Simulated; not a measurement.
**Geometry relaxation, with input and output: Al$_{17}$FeN$_{18}$ (charge −1) (part 1 of 3)**

System: Al$_{17}$FeN$_{18}$ (defect cell, 36 atoms in the cell, total charge −1).
Method: DFT r2SCAN, scalar-relativistic, plane waves, PAW, spin-polarised.

The structure derives from a Materials Project entry. It belongs to a series of runs on one base structure; here: Fe on a Al site (b), charge -1, atoms relaxed at the host's cell, started again with a moment of 2 μB. Figures and captions count atoms from 1; the log counts them from 0 in places.

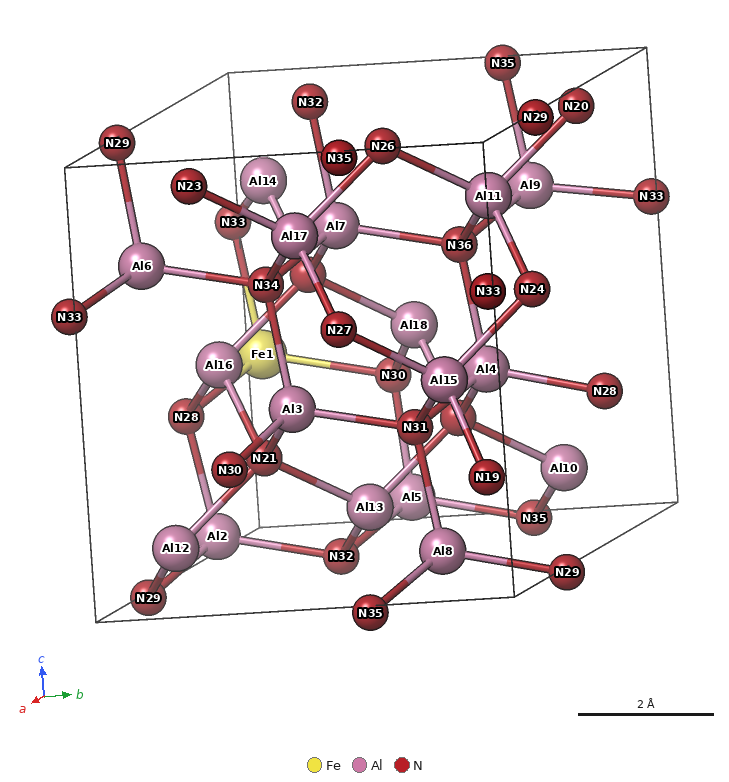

**Figure 1.** The starting structure (ball-and-stick view of the cell of the calculation, seen slightly off an axis; atoms are numbered from 1 in the order of the input).

### The input
```yaml
crystal:
  lattice:
    - [-4.6600455781, 2.690478569, -4.9785739316]
    - [4.6600455781, 2.690478569, -4.9785739316]
    - [0.0, -5.3809571379, -4.9785739316]
  atoms:
    - { symbol: Fe, position: [0.0543860369, 0.0572000768, 0.3889384676], spin: 2.0 }
    - { symbol: Al, position: [0.3881794736, 0.0552448496, 0.0584891621] }
    - { symbol: Al, position: [0.7218310305, 0.3898520085, 0.3892135626] }
    - { symbol: Al, position: [0.3886016217, 0.7229389516, 0.3894672299] }
    - { symbol: Al, position: [0.0544843265, 0.389855938, 0.0565559944] }
    - { symbol: Al, position: [0.7237820622, 0.0552425185, 0.7228951308] }
    - { symbol: Al, position: [0.3887344289, 0.3892649282, 0.7234773104] }
    - { symbol: Al, position: [0.7241965175, 0.7255002446, 0.0589216722] }
    - { symbol: Al, position: [0.0547322675, 0.7229657949, 0.7233091508] }
    - { symbol: Al, position: [0.1085939833, 0.7786233458, 0.1109570332] }
    - { symbol: Al, position: [0.4447290614, 0.7795089182, 0.7794623391] }
    - { symbol: Al, position: [0.7750720076, 0.1109876491, 0.1097947321] }
    - { symbol: Al, position: [0.4441014497, 0.4461738677, 0.1126897914] }
    - { symbol: Al, position: [0.1097326983, 0.1107394676, 0.7799365534] }
    - { symbol: Al, position: [0.7762389182, 0.778622152, 0.4433274537] }
    - { symbol: Al, position: [0.4452372938, 0.1107438829, 0.4444715439] }
    - { symbol: Al, position: [0.7779607278, 0.4461696251, 0.7788308504] }
    - { symbol: Al, position: [0.1091380507, 0.4453826773, 0.4438654448] }
    - { symbol: "N", position: [0.9160193304, 0.9201146712, 0.2507579967] }
    - { symbol: "N", position: [0.2621903507, 0.9290295766, 0.9303192143] }
    - { symbol: "N", position: [0.5945818084, 0.2635863224, 0.2621121048] }
    - { symbol: "N", position: [0.2610918914, 0.5964296736, 0.2624175397] }
    - { symbol: "N", position: [0.9273885204, 0.2635860658, 0.9293050147] }
    - { symbol: "N", position: [0.5955978857, 0.9290237486, 0.5969233791] }
    - { symbol: "N", position: [0.2613771679, 0.2626753801, 0.5960946028] }
    - { symbol: "N", position: [0.5953711964, 0.5966331455, 0.9300988992] }
    - { symbol: "N", position: [0.9276903808, 0.596424541, 0.5958221091] }
    - { symbol: "N", position: [0.3346449795, 0.9791189732, 0.3154326855] }
    - { symbol: "N", position: [0.6471599758, 0.9860336711, 0.9818856532] }
    - { symbol: "N", position: [0.9781316083, 0.3342446927, 0.3128687237] }
    - { symbol: "N", position: [0.6477189951, 0.6486310686, 0.319500694] }
    - { symbol: "N", position: [0.3172419628, 0.3181815576, 0.9851141435] }
    - { symbol: "N", position: [0.9806998738, 0.9791314605, 0.6693494961] }
    - { symbol: "N", position: [0.6503728729, 0.3181821474, 0.6519697238] }
    - { symbol: "N", position: [0.9847761947, 0.6486328866, 0.9824415388] }
    - { symbol: "N", position: [0.3177298184, 0.6507887503, 0.6524575821] }
  host:
    lattice:
      - [3.1066970521, 0.0, 0.0]
      - [-1.553348526, 2.690478569, 0.0]
      - [0.0, 0.0, 4.9785739316]
    atoms:
      - { symbol: Al, position: [0.6666666667, 0.3333333333, 0.499204992] }
      - { symbol: Al, position: [0.3333333333, 0.6666666667, 0.999204992] }
      - { symbol: "N", position: [0.6666666667, 0.3333333333, 0.880795008] }
      - { symbol: "N", position: [0.3333333333, 0.6666666667, 0.380795008] }
total_charge: -1
basis:
  ecutwfc: 500
  xc_grid: 3
kpoints:
  mp_grid: { grid: [2, 2, 2], shift: [0.5, 0.5, 0.5] }
hamiltonian:
  xc: r2scan
scf:
  occupations: { method: gaussian, width: 0.01 }
output:
  forces: true
  stress: false
  eigenvalues: true
  populations: true
  charged_corrections:
    defect_position: [0.05582056, 0.05582056, 0.38915389]
    epsilon: [[7.7109, 0.0, 0.0], [0.0, 7.7109, 0.0], [0.0, 0.0, 9.11]]
  write_density: true
  write_potential: true
  elf: true
  volumetric_format: npy
magnetization:
  spin_polarized: true
relax:
  adjacent_minimum: "off"
  f_tol: 0.025
  max_steps: 45
```

Command:
```bash
dft run input.yaml --threads 8 --pin off --max-ram 20480MiB --backend cpu --events-out ev --progress --plain --runs-dir out
```

### What the program printed
```
Engine: dft, x86_64-unknown-linux-gnu
Pseudopotentials: kind: paw
Pseudopotential: Fe, paw, valence charge 16, recommended cutoff 500 eV (meta_gga), Fe.paw
Pseudopotential: Al, paw, valence charge 3, recommended cutoff 500 eV (meta_gga), Al.paw
Pseudopotential: N, paw, valence charge 5, recommended cutoff 500 eV (meta_gga), N.paw
Functional definition: r2SCAN
  parameter k0 = 0.174
  parameter k1 = 0.065
  parameter a1 = 4.9479
  exchange = r2scan_x(k0 = k0, k1 = k1, a1 = a1)
  correlation = r2scan_c
Crystal: 36 atoms, lattice volume = 374.521 Å³
Basis set: ecut = 500 eV, 9541 PW (Γ), exchange–correlation on 162×162×162 points (27 copies of the dense FFT grid, shifted against one another)
Bands: 116, of which v1, the nominal top of the filled ones, is band 79 counted from 1 (78 counted from 0)
Symmetry: 1 space group operations
Space group: P1 (ITA 1), of the structure as read, at distance tolerance 7.2e-5 Å
Magnetic group: BNS 1.1 (UNI 1), of the structure as read, at distance tolerance 7.2e-5 Å
k-points: 4 of 8 (time reversal used)
Non-local potential: Fe, projectors of the file, l = 0: 3, l = 1: 2, l = 2: 3, l = 3: 1
Non-local potential: Al, projectors of the file, l = 0: 2, l = 1: 2, l = 2: 1
Non-local potential: N, projectors of the file, l = 0: 2, l = 1: 2, l = 2: 1
PAW form: soft (Blöchl's): semilocal exchange-correlation on the pseudo side does not see the compensation charge
PAW frozen core: Fe, regenerated for the run's functional (the file was generated under x = pbe(κ = 0.804, μ = 0.2195149727645171), c = pbe(β = 0.06672455060314922))
PAW frozen core: Al, regenerated for the run's functional (the file was generated under x = pbe(κ = 0.804, μ = 0.2195149727645171), c = pbe(β = 0.06672455060314922))
PAW frozen core: N, regenerated for the run's functional (the file was generated under x = pbe(κ = 0.804, μ = 0.2195149727645171), c = pbe(β = 0.06672455060314922))
PAW one-centre angular grid: Fe, 590 points (default); XC on 160 Gauss nodes
PAW one-centre angular grid: Al, 302 points (default); XC on 160 Gauss nodes
PAW one-centre angular grid: N, 302 points (default); XC on 160 Gauss nodes
Initial density: superposition of atomic densities (chi_scale 0.1, normalization cell, long waves kept (reshape's long-wave potential 0.26 eV rms))
Starting moments: Σ|m| = 2 μB on 1 of 36 sites
Initial wavefunctions: pseudopotential atomic-orbital guess
Functional: x = r2scan, c = r2scan; τ floored in thin density (d = 2e-4 eV/Å³)
SCF iter   1: F=—  HF=-20656.885837 eV  |F-HF|=—  |Δ(HF+E_count)|=         —  Δρ=8.13e-2 (↑8.13e-2 ↓6.24e-2)  dr2=7.65e1  dr2_τ=2.38e0  dr2_m=3.76e0  M=4.000 μB ∫|m|=4.000 μB  β_m=0.30  ethr=3.10e-3  ⟨swp⟩=6.0  Hψ=3740  notcnv=0  defer=157
Mixer restart at iter 1: flushing history
preconditioner: auto → Resta (q_TF=auto, 2.363 Å⁻¹)  ε∞=3.6  [insulator: Δε(μ)=0.011 eV  Ē_g=14.520 eV  σ=0.010 eV  W_gap=0.54  n_scr=92 (ndim 8)  ℏωp=23.5 eV  f_vac=0.000  D(μ)=82.89/eV (n_scr^D=1606)  ε∞_Penn≈3.6]
spin=Collinear: Resta preconditioning applied to the charge; magnetization (m = ρ↑ − ρ↓) channel mixes plain (no charge-response kernel on spin).
SCF iter   2: F=—  HF=-20644.721773 eV  |F-HF|=—  |Δ(HF+E_count)|=    1.22e1  Δρ=4.42e-2 (↑4.42e-2 ↓3.79e-2)  dr2=2.24e1  dr2_τ=2.01e-1  dr2_m=1.74e0  M=4.000 μB ∫|m|=4.004 μB  β_m=1.00  ethr=3.10e-3  ⟨swp⟩=3.1  Hψ=1782  notcnv=0  defer=251  κ⁻¹=1.0e0(r=1)
SCF iter   3: F=—  HF=-20643.486528 eV  |F-HF|=—  |Δ(HF+E_count)|=    1.24e0  Δρ=1.78e-2 (↑1.72e-2 ↓1.78e-2)  dr2=2.94e0  dr2_τ=3.32e-2  dr2_m=7.84e-3  M=4.000 μB ∫|m|=4.026 μB  β_m=1.00  ethr=3.10e-3  ⟨swp⟩=2.5  Hψ=1738  notcnv=0  defer=248  κ⁻¹=7.6e-2(r=2)
SCF iter   4: F=—  HF=-20644.086165 eV  |F-HF|=—  |Δ(HF+E_count)|=   6.00e-1  Δρ=1.24e-2 (↑1.18e-2 ↓1.24e-2)  dr2=1.13e0  dr2_τ=1.64e-2  dr2_m=8.38e-3  M=4.000 μB ∫|m|=4.038 μB  β_m=1.00  ethr=1.86e-3  ⟨swp⟩=2.0  Hψ=1116  notcnv=0  defer=248  κ⁻¹=7.3e-3(r=3)
SCF iter   5: F=—  HF=-20644.345118 eV  |F-HF|=—  |Δ(HF+E_count)|=   2.59e-1  Δρ=9.09e-3 (↑3.46e-3 ↓9.09e-3)  dr2=1.62e-1  dr2_τ=2.82e-3  dr2_m=3.39e-2  M=4.000 μB ∫|m|=4.049 μB  β_m=1.00  ethr=7.14e-4  ⟨swp⟩=2.4  Hψ=1615  notcnv=0  defer=248  κ⁻¹=1.0e-3(r=4)
SCF iter   6: F=—  HF=-20644.612760 eV  |F-HF|=—  |Δ(HF+E_count)|=         —  Δρ=5.68e-3 (↑3.93e-3 ↓5.68e-3)  dr2=9.18e-2  dr2_τ=1.71e-3  dr2_m=4.54e-3  M=4.000 μB ∫|m|=4.040 μB  β_m=1.00  ethr=1.02e-4  ⟨swp⟩=2.4  Hψ=1750  notcnv=0  defer=247
Mixer restart at iter 6: flushing history
SCF iter   7: F=—  HF=-20644.583516 eV  |F-HF|=—  |Δ(HF+E_count)|=   2.92e-2  Δρ=1.83e-3 (↑1.67e-3 ↓1.83e-3)  dr2=3.97e-2  dr2_τ=2.12e-4  dr2_m=4.16e-4  M=4.000 μB ∫|m|=4.040 μB  β_m=1.00  ethr=3.16e-5  ⟨swp⟩=2.5  Hψ=1626  notcnv=0  defer=247
SCF iter   8: F=—  HF=-20644.579232 eV  |F-HF|=—  |Δ(HF+E_count)|=   4.28e-3  Δρ=6.28e-4 (↑4.32e-4 ↓6.28e-4)  dr2=4.50e-3  dr2_τ=9.33e-5  dr2_m=1.24e-4  M=4.000 μB ∫|m|=4.038 μB  β_m=1.00  ethr=2.51e-5  ⟨swp⟩=2.5  Hψ=1708  notcnv=0  defer=249  κ⁻¹=1.0e0(r=1)
SCF iter   9: F=—  HF=-20644.579672 eV  |F-HF|=—  |Δ(HF+E_count)|=   4.40e-4  Δρ=2.81e-4 (↑2.81e-4 ↓2.70e-4)  dr2=8.59e-4  dr2_τ=1.41e-5  dr2_m=4.53e-6  M=4.000 μB ∫|m|=4.037 μB  β_m=1.00  ethr=2.85e-6  ⟨swp⟩=2.0  Hψ=1362  notcnv=0  defer=249  κ⁻¹=1.9e-2(r=2)
SCF iter  10: F=—  HF=-20644.579931 eV  |F-HF|=—  |Δ(HF+E_count)|=   2.59e-4  Δρ=1.74e-4 (↑1.53e-4 ↓1.74e-4)  dr2=2.88e-4  dr2_τ=4.99e-6  dr2_m=1.79e-6  M=4.000 μB ∫|m|=4.037 μB  β_m=1.00  ethr=5.44e-7  ⟨swp⟩=2.0  Hψ=1572  notcnv=0  defer=249  κ⁻¹=3.8e-3(r=3)
SCF iter  11: F=—  HF=-20644.580109 eV  |F-HF|=—  |Δ(HF+E_count)|=   1.79e-4  Δρ=5.46e-5 (↑4.36e-5 ↓5.46e-5)  dr2=1.95e-5  dr2_τ=2.35e-7  dr2_m=4.26e-7  M=4.000 μB ∫|m|=4.037 μB  β_m=1.00  ethr=1.82e-7  ⟨swp⟩=2.0  Hψ=1576  notcnv=0  defer=249  κ⁻¹=3.3e-4(r=4)
SCF iter  12: F=—  HF=-20644.580119 eV  |F-HF|=—  |Δ(HF+E_count)|=   9.63e-6  Δρ=3.67e-5 (↑3.02e-5 ↓3.67e-5)  dr2=9.38e-6  dr2_τ=7.94e-8  dr2_m=1.85e-7  M=4.000 μB ∫|m|=4.037 μB  β_m=1.00  ethr=1.24e-8  ⟨swp⟩=2.0  Hψ=1559  notcnv=0  defer=249  κ⁻¹=5.4e-5(r=5)
SCF iter  13: F=-20644.580129 eV  HF=-20644.580127 eV  |F-HF|=1.86e-6  |Δ(HF+E_count)|=   8.14e-6  Δρ=3.57e-5 (↑1.67e-5 ↓3.57e-5)  dr2=3.34e-6  dr2_τ=3.53e-8  dr2_m=3.66e-7  M=4.000 μB ∫|m|=4.037 μB  ethr=5.93e-9  ⟨swp⟩=18.6  Hψ=8949  notcnv=0
SCF 1 converged in 13 iterations: F = -20644.580129 eV  dr2 = 3.34e-6
  greatest PAW one-centre occupation: 1.007 electrons in one spin orbital (limit 2), on the Fe atom at site 0 (counted from 0), in its partial waves of l = 1
relax step   1: F+E_penalty+E_count = -20644.58012890 eV  Δ(F+E_penalty+E_count) = +0.000e0 eV  max|allowed force component| = 7.454e-3 eV/Å  Δτ_max = 0.0000 Å  (13 SCF iters, dr2 threshold 1.56e-5 eV, accepted)
Initial density: handed on by an earlier stage of this run
Starting moments: Σ|m| = 2 μB on 1 of 36 sites; this step starts from the density that it was given
Initial wavefunctions: those handed on with the density
iter 1 solved again at ethr=1.53e-9 eV; its pass at ethr=3.10e-3 eV (dr2=2.42e-6 eV) is discarded
SCF iter   1: F=—  HF=-20644.580126 eV  |F-HF|=—  |Δ(HF+E_count)|=         —  Δρ=2.81e-5 (↑1.61e-5 ↓2.81e-5)  dr2=2.48e-6  dr2_τ=2.77e-8  dr2_m=1.54e-7  M=4.000 μB ∫|m|=4.037 μB  β_m=1.00  ethr=1.53e-9  ⟨swp⟩=2.0  Hψ=2304  notcnv=0
preconditioner: auto → Resta (q_TF=auto, 2.363 Å⁻¹)  ε∞=3.9  [insulator: Δε(μ)=0.929 eV  Ē_g=13.773 eV  σ=0.010 eV  W_gap=1.00  n_scr=92 (ndim 8)  ℏωp=23.5 eV  f_vac=0.000  D(μ)=0.00/eV (n_scr^D=0)  ε∞_Penn≈3.9]
spin=Collinear: Resta preconditioning applied to the charge; magnetization (m = ρ↑ − ρ↓) channel mixes plain (no charge-response kernel on spin).
SCF iter   2: F=—  HF=-20644.580127 eV  |F-HF|=—  |Δ(HF+E_count)|=   7.28e-7  Δρ=2.34e-5 (↑1.50e-5 ↓2.34e-5)  dr2=1.85e-6  dr2_τ=2.22e-8  dr2_m=7.29e-8  M=4.000 μB ∫|m|=4.037 μB  β_m=1.00  ethr=1.53e-9  ⟨swp⟩=2.0  Hψ=1556  notcnv=0  κ⁻¹=1.0e0(r=1)
SCF iter   3: F=—  HF=-20644.580130 eV  |F-HF|=—  |Δ(HF+E_count)|=   2.80e-6  Δρ=1.75e-5 (↑1.06e-5 ↓1.75e-5)  dr2=8.88e-7  dr2_τ=8.78e-9  dr2_m=5.73e-8  M=4.000 μB ∫|m|=4.037 μB  β_m=1.00  ethr=1.17e-9  ⟨swp⟩=2.0  Hψ=1560  notcnv=0  κ⁻¹=1.5e-1(r=2)
SCF iter   4: F=—  HF=-20644.580131 eV  |F-HF|=—  |Δ(HF+E_count)|=   1.64e-6  Δρ=1.19e-5 (↑7.62e-6 ↓1.19e-5)  dr2=4.65e-7  dr2_τ=5.59e-9  dr2_m=1.91e-8  M=4.000 μB ∫|m|=4.037 μB  β_m=1.00  ethr=5.62e-10  ⟨swp⟩=2.0  Hψ=1560  notcnv=0  κ⁻¹=8.7e-2(r=3)
SCF iter   5: F=—  HF=-20644.580132 eV  |F-HF|=—  |Δ(HF+E_count)|=   8.69e-7  Δρ=7.11e-6 (↑4.70e-6 ↓7.11e-6)  dr2=2.05e-7  dr2_τ=2.01e-9  dr2_m=5.63e-9  M=4.000 μB ∫|m|=4.037 μB  β_m=1.00  ethr=2.94e-10  ⟨swp⟩=2.0  Hψ=1560  notcnv=0  κ⁻¹=2.2e-2(r=4)
SCF iter   6: F=—  HF=-20644.580133 eV  |F-HF|=—  |Δ(HF+E_count)|=   3.91e-7  Δρ=2.67e-6 (↑1.78e-6 ↓2.67e-6)  dr2=3.37e-8  dr2_τ=4.10e-10  dr2_m=1.44e-9  M=4.000 μB ∫|m|=4.037 μB  β_m=1.00  ethr=1.29e-10  ⟨swp⟩=2.0  Hψ=1560  notcnv=0  κ⁻¹=2.4e-3(r=5)
SCF iter   7: F=-20644.580133 eV  HF=-20644.580133 eV  |F-HF|=3.71e-9  |Δ(HF+E_count)|=   5.00e-8  Δρ=1.23e-6 (↑1.03e-6 ↓1.23e-6)  dr2=8.14e-9  dr2_τ=1.32e-10  dr2_m=2.54e-10  M=4.000 μB ∫|m|=4.037 μB  ethr=2.13e-11  ⟨swp⟩=7.1  Hψ=5590  notcnv=0
SCF 2 converged in 7 iterations: F = -20644.580133 eV  dr2 = 8.14e-9
relax step   2: F+E_penalty+E_count = -20644.58013279 eV  Δ(F+E_penalty+E_count) = -3.894e-6 eV  max|allowed force component| = 5.431e-3 eV/Å  Δτ_max = 0.0000 Å  (7 SCF iters, accepted)
iter 1 solved again at ethr=4.07e-12 eV; its pass at ethr=3.10e-3 eV (dr2=6.43e-9 eV) is discarded
SCF iter   1: F=—  HF=-20644.580133 eV  |F-HF|=—  |Δ(HF+E_count)|=         —  Δρ=1.14e-6 (↑1.14e-6 ↓1.03e-6)  dr2=7.93e-9  dr2_τ=1.11e-10  dr2_m=1.39e-10  M=4.000 μB ∫|m|=4.037 μB  β_m=1.00  ethr=4.07e-12  ⟨swp⟩=2.4  Hψ=3192  notcnv=0
spin=Collinear: Resta preconditioning applied to the charge; magnetization (m = ρ↑ − ρ↓) channel mixes plain (no charge-response kernel on spin).
SCF iter   2: F=-20644.580133 eV  HF=-20644.580133 eV  |F-HF|=2.49e-9  |Δ(HF+E_count)|=   1.01e-9  Δρ=1.00e-6 (↑5.97e-7 ↓1.00e-6)  dr2=4.07e-9  dr2_τ=1.02e-10  dr2_m=2.28e-10  M=4.000 μB ∫|m|=4.037 μB  ethr=4.07e-12  ⟨swp⟩=4.0  Hψ=3952  notcnv=0
SCF 3 converged in 2 iterations: F = -20644.580133 eV  dr2 = 4.07e-9
```

Timing: the r2SCAN relaxation behind this (36 atoms in its input) took 2.1 min on 8 threads of AMD EPYC (Zen 3), with a peak memory of 2.6 GiB. The machine was shared, so the time is rough. The program was a development build.
